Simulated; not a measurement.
# BeAsH (singlet): correlated methods under varied settings at distance As1–Be2 = 5.905 Å

What do other methods and options give for BeAsH (singlet) at this geometry, and how long do they take?

The runs use an electronic-structure code, Gaussian basis; the settings change from run to run.

16 further runs of the same task are left out: 6 for a known fault of the program, 1 for a mislabelled method, 8 that didn't finish, 1 set aside as unsound or not needed.

### Step 1. The system

The geometry derives from a PBE0/def2-TZVP stationary point (not a proven minimum). One bond is set to the value named and the two fragments are kept rigid. No spin-orbit coupling is included. The filled d shell of As may be among the frozen orbitals whatever the setting's name suggests; the logs give the count.

3 atoms, charge 0, spin multiplicity 1.

Atoms are counted from 1 here; the program's logs count them from 0.

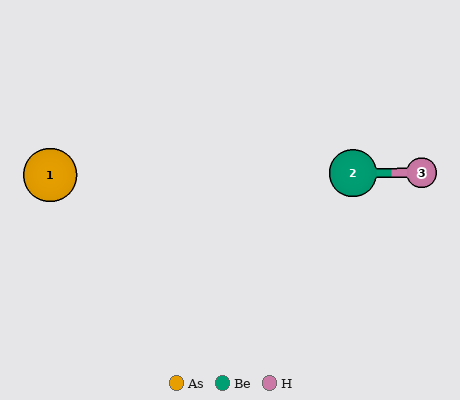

The geometry (arsenic amber, beryllium teal, hydrogen pink); atoms are numbered from 1 in the order of the file.

### Step 2. CASSCF(6,7)/STO-3G

The input, in.yaml:

```yaml
crystal:
  periodic: [false, false, false]
  atoms:
    - {symbol: As, position_ang: [0.000000, 0.000000, 4.383033]}
    - {symbol: Be, position_ang: [0.000000, 0.000000, -1.521967]}
    - {symbol: H, position_ang: [0.000000, 0.000000, -2.861067]}
basis:
  gaussian: {orbitals: STO-3G}
correlation: {active_space: {window: {electrons: 6, orbitals: 7}}}
accuracy: high
scf: {lower_state_search: off}
output: {forces: true}
```

Started as:

```
$ dft run in.yaml --threads 1 --pin off --events-out ev --progress --plain --max-ram 2393MiB
```

What it wrote:

```text
Functional definition: HF
  name "HF"
  cite "Fock, Z. Phys. 61, 126 (1930) doi:10.1007/BF01340294"
  parent pbe
  exchange = exact_x
  correlation = 0
these checks for a lower state are left out or cut short: stability, starts, cluster_reference, orbital_swaps, neighbouring_geometries, increment
269 factors; integrals over basis functions are off by at most 5.9e-8 eV
mean field evaluation 1: about -60511.3510 eV, gradient 7.1e0 eV
mean field evaluation 2: about -60511.6285 eV, gradient 7.8e0 eV
mean field evaluation 4: about -60512.1225 eV, gradient 7.2e0 eV
mean field evaluation 8: about -60514.5256 eV, gradient 7.6e0 eV
mean field evaluation 16: about -60515.5005 eV, gradient 9.1e-5 eV
mean field -60515.50052754 eV, -2223.9036255076 hartree, gradient 4.2e-8 eV, S^2 0.000000; 0 other end points of the search recorded, 0 dependent functions left out
reference -60515.50052754 eV, -2223.9036255076 hartree; 19, 19 occupied and 5, 5 virtual orbitals, 269 factors
state -60521.40137036 eV, -2224.1204774816 hartree
the calculation of the forces begins
Total energy: -60521.40137036 eV, -2224.1204774816 hartree
Atom 0 at     0.000000     0.000000     4.383033 Å, force     0.000000     0.000000    -0.000941 eV/Å
Atom 1 at     0.000000     0.000000    -1.521967 Å, force     0.000000     0.000000    -0.768909 eV/Å
Atom 2 at     0.000000     0.000000    -2.861067 Å, force    -0.000000    -0.000000     0.769851 eV/Å
Dipole moment:     0.000000     0.000000     0.106761 e Å
Checks for a lower state left out: stability, starts, cluster_reference, orbital_swaps, neighbouring_geometries, increment
```

It took 4.3 s on 1 thread of Intel Xeon at 2.50GHz, shared host.

From the report: 1,225 determinants; active occupations 1.98, 1.01, 1.00, 1.00, 0.98, 0.01, 0.01.

### Step 3. CISD/def2-mTZVP

The input, in.yaml:

```yaml
crystal:
  periodic: [false, false, false]
  atoms:
    - {symbol: As, position_ang: [0.000000, 0.000000, 4.383033]}
    - {symbol: Be, position_ang: [0.000000, 0.000000, -1.521967]}
    - {symbol: H, position_ang: [0.000000, 0.000000, -2.861067]}
basis:
  gaussian: {orbitals: def2-mTZVP}
correlation: {active_space: {ras: {orbitals: [4, 0, 31], electrons: 8, max_holes: 2, max_particles: 2}, fixed_orbitals: true}}
scf: {lower_state_search: off}
```

Same command.

What it wrote, cut to the lines that bear on the results:

```text
Functional definition: HF
  name "HF"
  cite "Fock, Z. Phys. 61, 126 (1930) doi:10.1007/BF01340294"
  parent pbe
[...]
556 factors; integrals over basis functions are off by at most 1.6e-4 eV
[...]
mean field -61201.96380530 eV, -2249.1306856637 hartree, gradient 7.9e-6 eV, S^2 0.000000; 0 other end points of the search recorded, 0 dependent functions left out
reference -61201.96380530 eV, -2249.1306856637 hartree; 19, 19 occupied and 31, 31 virtual orbitals, 556 factors
state -61206.91004773 eV, -2249.3124567204 hartree
Total energy: -61206.91004773 eV, -2249.3124567204 hartree
Checks for a lower state left out: stability, starts, cluster_reference, orbital_swaps, neighbouring_geometries, increment
```

Run time: 2.4 s. Hardware: 1 thread of Intel Xeon at 2.50GHz, shared host.

From the report: 6,481 determinants.

### Step 4. CCSD/6-31G

The input, in.yaml:

```yaml
crystal:
  periodic: [false, false, false]
  atoms:
    - {symbol: As, position_ang: [0.000000, 0.000000, 4.383033]}
    - {symbol: Be, position_ang: [0.000000, 0.000000, -1.521967]}
    - {symbol: H, position_ang: [0.000000, 0.000000, -2.861067]}
basis:
  gaussian: {orbitals: 6-31G}
magnetization: {spin_polarized: false}
hamiltonian: {xc: {name: B3LYP}}
correlation: {method: ccsd, electrons: outside_noble_gas}
scf: {omitted_lower_state_checks: [cluster_reference]}
```

The command is unchanged.

What it wrote, cut to the lines that bear on the results:

```text
Functional definition: B3LYP
  name "B3LYP"
  cite "Stephens, Devlin, Chabalowski & Frisch, J. Phys. Chem. 98, 11623 (1994) doi:10.1021/j100096a001"
  cite "Becke, Phys. Rev. A 38, 3098 (1988) doi:10.1103/PhysRevA.38.3098"
  cite "Lee, Yang & Parr, Phys. Rev. B 37, 785 (1988) doi:10.1103/PhysRevB.37.785"
  cite "Vosko, Wilk & Nusair, Can. J. Phys. 58, 1200 (1980) doi:10.1139/p80-159"
[...]
407 factors; integrals over basis functions are off by at most 6.1e-4 eV
[...]
mean field -61243.50145751 eV, -2250.6571662271 hartree, gradient 3.5e-6 eV, S^2 0.000000; 10 other end points of the search recorded, 0 dependent functions left out; unrestricted orbitals would lower it
15 core orbitals not correlated: weight in the atoms' cores, before any rotation towards them, 1.000 or more for the frozen orbitals, at most 0.000 for the correlated occupied ones
reference -61192.34746749 eV, -2248.7772917674 hartree; 4, 4 occupied and 21, 21 virtual orbitals, 407 factors
second order -3.85642969 eV of doubles, -0.22411557 eV of singles
cycle   1  -2.86175984 eV  change   -9.3e-1 eV  update   1.5e-1
[...]
cycle  23  -5.14026434 eV  change   -5.2e-6 eV  update   2.2e-6
WARN: these amplitudes may be one of several solutions (largest doubles amplitude 0.89, level shift 7.86 eV)
Total energy: -61197.48773183 eV, -2248.9661929977 hartree
Checks for a lower state left out: cluster_reference
```

It took 11 s on 1 thread of Intel Xeon at 2.50GHz, shared host.

From the report: correlation -5.1403 eV; T1 0.044; largest double amplitude 0.89. The orbitals are Kohn-Sham ones, so correlation energy and T1 don't compare with those on Hartree-Fock orbitals. The report flags that the cluster equations may have other roots.

### Step 5. HF/pcseg-2

The input, in.yaml:

```yaml
crystal:
  periodic: [false, false, false]
  atoms:
    - {symbol: As, position_ang: [0.000000, 0.000000, 4.383033]}
    - {symbol: Be, position_ang: [0.000000, 0.000000, -1.521967]}
    - {symbol: H, position_ang: [0.000000, 0.000000, -2.861067]}
basis:
  gaussian: {orbitals: pcseg-2}
magnetization: {spin_polarized: false}
hamiltonian: {xc: hf}
output: {forces: true, orbitals: {seedname: orbitals}}
```

The command is unchanged.

What it wrote, cut to the lines that bear on the results:

```text
Functional definition: HF
  name "HF"
  cite "Fock, Z. Phys. 61, 126 (1930) doi:10.1007/BF01340294"
  parent pbe
[...]
520 factors; integrals over basis functions are off by at most 1.0e-3 eV
[...]
mean field -61202.63499510 eV, -2249.1553514339 hartree, gradient 5.9e-6 eV, S^2 0.000000; 3 other end points of the search recorded, 0 dependent functions left out
[...]
reference -61202.63499510 eV, -2249.1553514339 hartree; 19, 19 occupied and 53, 53 virtual orbitals, 520 factors
Total energy: -61202.63499510 eV, -2249.1553514339 hartree
Atom 0 at     0.000000     0.000000     4.383033 Å, force     0.000000     0.000000    -0.572365 eV/Å
Atom 1 at     0.000000     0.000000    -1.521967 Å, force    -0.000000    -0.000000     0.407702 eV/Å
Atom 2 at     0.000000     0.000000    -2.861067 Å, force    -0.000000    -0.000000     0.164663 eV/Å
Dipole moment:    -0.000000     0.000000    -0.997470 e Å
```

Wall time 5.5 s (1 thread of Intel Xeon at 2.50GHz, shared host).

### Step 6. MRCISD+Q(relaxed)(14,8)/STO-3G

The input, in.yaml:

```yaml
crystal:
  periodic: [false, false, false]
  atoms:
    - {symbol: As, position_ang: [0.000000, 0.000000, 4.383033]}
    - {symbol: Be, position_ang: [0.000000, 0.000000, -1.521967]}
    - {symbol: H, position_ang: [0.000000, 0.000000, -2.861067]}
basis:
  gaussian: {orbitals: STO-3G}
hamiltonian: {pseudopotentials: {relativity: scalar}}
correlation: {method: fic_mrcisd_q_relaxed, electrons: valence, active_space: {window: {electrons: 14, orbitals: 8}}}
accuracy: high
```

Same command.

What it wrote, cut to the lines that bear on the results:

```text
Functional definition: HF
  name "HF"
  cite "Fock, Z. Phys. 61, 126 (1930) doi:10.1007/BF01340294"
  parent pbe
[...]
269 factors; integrals over basis functions are off by at most 3.8e-8 eV
[...]
mean field -61036.12800255 eV, -2243.0363323202 hartree, gradient 1.2e-8 eV, S^2 0.000000; 9 other end points of the search recorded, 0 dependent functions left out; unrestricted orbitals would lower it
reference -61036.12800255 eV, -2243.0363323202 hartree; 19, 19 occupied and 5, 5 virtual orbitals, 269 factors
state -61040.99218092 eV, -2243.2150875783 hartree
contracted CI cycle   1: correlation 0.00000000 eV, 0.0000000000 hartree, residual 5.28e0 eV
contracted CI cycle   2: correlation -0.91604253 eV, -0.0336639419 hartree, residual 1.47e0 eV
contracted CI cycle   3: correlation -0.96754499 eV, -0.0355566226 hartree, residual 9.77e-1 eV
contracted CI cycle   4: correlation -1.01125879 eV, -0.0371630749 hartree, residual 9.65e-1 eV
[...]
contracted CI cycle  24: correlation -1.14743202 eV, -0.0421673488 hartree, residual 4.92e-6 eV
contracted CI cycle  25: correlation -1.14743202 eV, -0.0421673488 hartree, residual 2.60e-6 eV
contracted CI cycle  26: correlation -1.14743202 eV, -0.0421673488 hartree, residual 1.77e-6 eV
contracted CI cycle  27: correlation -1.14743202 eV, -0.0421673488 hartree, residual 9.91e-7 eV
contracted CI cycle  28: correlation -1.14743202 eV, -0.0421673488 hartree, residual 8.44e-7 eV
contracted CI cycle  29: correlation -1.14743202 eV, -0.0421673488 hartree, residual 6.63e-7 eV
contracted CI cycle  30: correlation -1.14743202 eV, -0.0421673488 hartree, residual 3.72e-7 eV
contracted CI cycle  31: correlation -1.14743202 eV, -0.0421673488 hartree, residual 1.12e-7 eV
state -61040.99218092 eV, -2243.2150875783 hartree; corrected -61042.49339656 eV, -2243.2702562353 hartree
WARN: 6 active orbitals are nearly empty or full. The corrections depend on them more than the energy does, and are more stable in an active space without them
Total energy: -61042.49339656 eV, -2243.2702562353 hartree
Relativity: scalar
```

Wall time 19 s (1 thread of Intel Xeon at 2.50GHz, shared host); peak memory 0.27 GiB.

From the report: 64 determinants; active occupations 2.00, 2.00, 2.00, 2.00, 2.00, 2.00, 1.00, 1.00. The report marks this result as in doubt.

### Step 7. MRCISD+Q(relaxed)(8,6)/cc-pVDZ

The input, in.yaml:

```yaml
crystal:
  periodic: [false, false, false]
  atoms:
    - {symbol: As, position_ang: [0.000000, 0.000000, 4.383033]}
    - {symbol: Be, position_ang: [0.000000, 0.000000, -1.521967]}
    - {symbol: H, position_ang: [0.000000, 0.000000, -2.861067]}
basis:
  gaussian: {orbitals: cc-pVDZ}
correlation: {method: fic_mrcisd_q_relaxed, electrons: outside_noble_gas, active_space: {window: {electrons: 8, orbitals: 6}}}
```

Same command.

What it wrote, cut to the lines that bear on the results:

```text
Functional definition: HF
  name "HF"
  cite "Fock, Z. Phys. 61, 126 (1930) doi:10.1007/BF01340294"
  parent pbe
[...]
503 factors; integrals over basis functions are off by at most 8.9e-4 eV
[...]
mean field -61201.21941008 eV, -2249.1033296440 hartree, gradient 4.9e-6 eV, S^2 0.000000; 12 other end points of the search recorded, 0 dependent functions left out; unrestricted orbitals would lower it
reference -61201.21941008 eV, -2249.1033296440 hartree; 19, 19 occupied and 27, 27 virtual orbitals, 503 factors
state -61205.16261912 eV, -2249.2482399034 hartree
contracted CI cycle   1: correlation 0.00000000 eV, 0.0000000000 hartree, residual 1.16e1 eV
contracted CI cycle   2: correlation -2.82130496 eV, -0.1036810448 hartree, residual 2.16e0 eV
contracted CI cycle   3: correlation -2.93878802 eV, -0.1079984678 hartree, residual 4.65e-1 eV
[...]
contracted CI cycle   2: correlation -2.82130496 eV, -0.1036810448 hartree, residual 2.16e0 eV
contracted CI cycle   3: correlation -2.93872313 eV, -0.1079960830 hartree, residual 4.69e-1 eV
contracted CI cycle   4: correlation -2.94498013 eV, -0.1082260234 hartree, residual 2.00e-1 eV
contracted CI cycle   5: correlation -2.94637904 eV, -0.1082774325 hartree, residual 1.09e-1 eV
contracted CI cycle   6: correlation -2.94674126 eV, -0.1082907440 hartree, residual 5.00e-2 eV
contracted CI cycle   7: correlation -2.94680775 eV, -0.1082931873 hartree, residual 1.94e-2 eV
contracted CI cycle   8: correlation -2.94681773 eV, -0.1082935541 hartree, residual 6.91e-3 eV
contracted CI cycle   9: correlation -2.94681897 eV, -0.1082935997 hartree, residual 2.09e-3 eV
contracted CI cycle  10: correlation -2.94681907 eV, -0.1082936035 hartree, residual 9.99e-4 eV
state -61205.16261912 eV, -2249.2482399034 hartree; corrected -61208.32994699 eV, -2249.3646370558 hartree
Total energy: -61208.32994699 eV, -2249.3646370558 hartree
```

It took 12 s on 1 thread of Intel Xeon at 2.50GHz, shared host.

From the report: 44 determinants; active occupations 2.00, 2.00, 1.07, 1.00, 1.00, 0.93.

### Step 8. BCCD/aug-cc-pVDZ

The input, in.yaml:

```yaml
crystal:
  periodic: [false, false, false]
  atoms:
    - {symbol: As, position_ang: [0.000000, 0.000000, 4.383033]}
    - {symbol: Be, position_ang: [0.000000, 0.000000, -1.521967]}
    - {symbol: H, position_ang: [0.000000, 0.000000, -2.861067]}
basis:
  gaussian: {orbitals: aug-cc-pVDZ}
magnetization: {spin_polarized: false}
hamiltonian: {xc: {name: r2SCAN}}
correlation: {method: bccd, electrons: outside_noble_gas}
accuracy: high
```

Launched as before.

What it wrote, cut to the lines that bear on the results:

```text
Functional definition: r2SCAN
  name "r2SCAN"
  cite "Furness, Kaplan, Ning, Perdew & Sun, J. Phys. Chem. Lett. 11, 8208 (2020) doi:10.1021/acs.jpclett.0c02405"
  cite "Furness, Kaplan, Ning, Perdew & Sun, J. Phys. Chem. Lett. 11, 9248 (2020) doi:10.1021/acs.jpclett.0c03077"
  parent r2scan
[...]
1170 factors; integrals over basis functions are off by at most 4.5e-9 eV
[...]
mean field -61250.15299506 eV, -2250.9016057238 hartree, gradient 1.6e-8 eV, S^2 0.000000; 9 other end points of the search recorded, 0 dependent functions left out; unrestricted orbitals would lower it
unrestricted determinant -61206.21485297 eV, -2249.2869087840 hartree, S^2 2.0336
15 core orbitals not correlated: weight in the atoms' cores, before any rotation towards them, 1.000 or more for the frozen orbitals, at most 0.000 for the correlated occupied ones
reference -61200.96016196 eV, -2249.0938024511 hartree; 4, 4 occupied and 49, 49 virtual orbitals, 1170 factors
second order -5.45228357 eV of doubles, -0.26740030 eV of singles
cycle   1  -4.56583344 eV  change    -1.3e0 eV  update   1.5e-1
[...]
cycle  38  -6.63201995 eV  change  -1.4e-10 eV  update  1.9e-10
WARN: these amplitudes may be one of several solutions (largest doubles amplitude 0.78, level shift 7.32 eV)
Total energy: -61207.59218190 eV, -2249.3375246888 hartree
```

Run time: 91 s. Hardware: 1 thread of Intel Xeon at 2.50GHz, shared host; peak memory 0.25 GiB.

From the report: correlation -6.6320 eV; largest double amplitude 0.78. The report flags that the cluster equations may have other roots.

### Step 9. CISD/6-31G

The input, in.yaml:

```yaml
crystal:
  periodic: [false, false, false]
  atoms:
    - {symbol: As, position_ang: [0.000000, 0.000000, 4.383033]}
    - {symbol: Be, position_ang: [0.000000, 0.000000, -1.521967]}
    - {symbol: H, position_ang: [0.000000, 0.000000, -2.861067]}
basis:
  gaussian: {orbitals: 6-31G}
correlation: {active_space: {ras: {orbitals: [4, 0, 21], electrons: 8, max_holes: 2, max_particles: 2}, fixed_orbitals: true}}
scf: {lower_state_search: full}
```

Same command.

What it wrote, cut to the lines that bear on the results:

```text
Functional definition: HF
  name "HF"
  cite "Fock, Z. Phys. 61, 126 (1930) doi:10.1007/BF01340294"
  parent pbe
[...]
407 factors; integrals over basis functions are off by at most 6.1e-4 eV
[...]
mean field -61192.69902433 eV, -2248.7902112431 hartree, gradient 9.2e-6 eV, S^2 0.000000; 15 other end points of the search recorded, 0 dependent functions left out
reference -61192.69902433 eV, -2248.7902112431 hartree; 19, 19 occupied and 21, 21 virtual orbitals, 407 factors
state -61196.84839774 eV, -2248.9426979033 hartree
Total energy: -61196.84839774 eV, -2248.9426979033 hartree
```

It took 5.5 s on 1 thread of Intel Xeon at 2.50GHz, shared host.

From the report: 3,013 determinants.

### Step 10. BCCD(T) on RHF/pcseg-2

The input, in.yaml:

```yaml
crystal:
  periodic: [false, false, false]
  atoms:
    - {symbol: As, position_ang: [0.000000, 0.000000, 4.383033]}
    - {symbol: Be, position_ang: [0.000000, 0.000000, -1.521967]}
    - {symbol: H, position_ang: [0.000000, 0.000000, -2.861067]}
basis:
  gaussian: {orbitals: pcseg-2}
magnetization: {spin_polarized: false}
correlation: {method: bccd_t, electrons: outside_noble_gas}
```

The command is unchanged.

What it wrote, cut to the lines that bear on the results:

```text
Functional definition: HF
  name "HF"
  cite "Fock, Z. Phys. 61, 126 (1930) doi:10.1007/BF01340294"
  parent pbe
[...]
520 factors; integrals over basis functions are off by at most 1.0e-3 eV
[...]
mean field -61202.63499510 eV, -2249.1553514339 hartree, gradient 1.7e-6 eV, S^2 0.000000; 15 other end points of the search recorded, 0 dependent functions left out; unrestricted orbitals would lower it
[...]
determinant -61202.63499510 eV, -2249.1553514339 hartree, with singles and doubles -61208.70375647 eV, -2249.3783743008 hartree
determinant -61201.98234828 eV, -2249.1313671057 hartree, with singles and doubles -61208.42721114 eV, -2249.3682114473 hartree
determinant -61200.73667941 eV, -2249.0855896189 hartree, with singles and doubles -61205.95228036 eV, -2249.2772594187 hartree
determinant -61200.62611450 eV, -2249.0815264334 hartree, with singles and doubles -61205.78928279 eV, -2249.2712693684 hartree
determinant -61200.53467998 eV, -2249.0781662771 hartree, with no singles and doubles
determinant -61202.63499510 eV, -2249.1553514339 hartree, with singles and doubles -61209.34305762 eV, -2249.4018681845 hartree
determinant -61201.98234828 eV, -2249.1313671057 hartree, with singles and doubles -61209.27737968 eV, -2249.3994545648 hartree
[...]
unrestricted determinant -61207.37385985 eV, -2249.3295015016 hartree, S^2 2.0370
15 core orbitals not correlated: weight in the atoms' cores, before any rotation towards them, 1.000 or more for the frozen orbitals, at most 0.000 for the correlated occupied ones
reference -61202.63499510 eV, -2249.1553514339 hartree; 4, 4 occupied and 53, 53 virtual orbitals, 520 factors
second order -5.23198813 eV of doubles, -0.00000000 eV of singles
cycle   1  -6.77770787 eV  change   -7.0e-2 eV  update   1.2e-1
[...]
cycle  18  -6.70910711 eV  change    1.4e-6 eV  update   6.9e-7
perturbative correction -0.85741661 eV, -0.0315094794 hartree
WARN: these amplitudes may be one of several solutions (largest doubles amplitude 0.76, level shift 6.10 eV)
Total energy: -61210.20151882 eV, -2249.4334160518 hartree
```

Run time: 42 s. Hardware: 1 thread of Intel Xeon at 2.50GHz, shared host.

From the report: correlation -7.5665 eV; largest double amplitude 0.76. The report flags that the cluster equations may have other roots.

### Step 11. All runs side by side

 † marks a result that the program doubts.

| level | correlated | functions | energy (eV) | time |
| --- | --- | --- | --- | --- |
| CASSCF(6,7)/STO-3G |  | 24 | -60521.4014 | 4.3 s |
| CISD/def2-mTZVP | outside noble gas | 50 | -61206.9100 | 2.4 s |
| CCSD/6-31G (on B3LYP orbitals) † | outside noble gas | 40 | -61197.4877 | 11 s |
| HF/pcseg-2 |  | 72 | -61202.6350 | 5.5 s |
| MRCISD+Q(relaxed)(14,8)/STO-3G (relativity set) † | valence | 24 | -61042.4934 | 19 s |
| MRCISD+Q(relaxed)(8,6)/cc-pVDZ | outside noble gas | 46 | -61208.3299 | 12 s |
| BCCD/aug-cc-pVDZ (on r2SCAN orbitals) † | outside noble gas | 68 | -61207.5922 | 91 s |
| CISD/6-31G | outside noble gas | 40 | -61196.8484 | 5.5 s |
| BCCD(T) on RHF/pcseg-2 † | outside noble gas | 72 | -61210.2015 | 42 s |

### Step 12. Results

```
quantity                                          value
    runs                                              9
quickest                         CISD/def2-mTZVP, 2.4 s
 slowest  BCCD/aug-cc-pVDZ (on r2SCAN orbitals) †, 91 s
```

What this shows: Total energies in different bases, with other cores or another treatment of relativity can't be set against each other. BCCD/aug-cc-pVDZ (on r2SCAN orbitals) † took 38 times as long as CISD/def2-mTZVP; the jobs differ in more than the method.
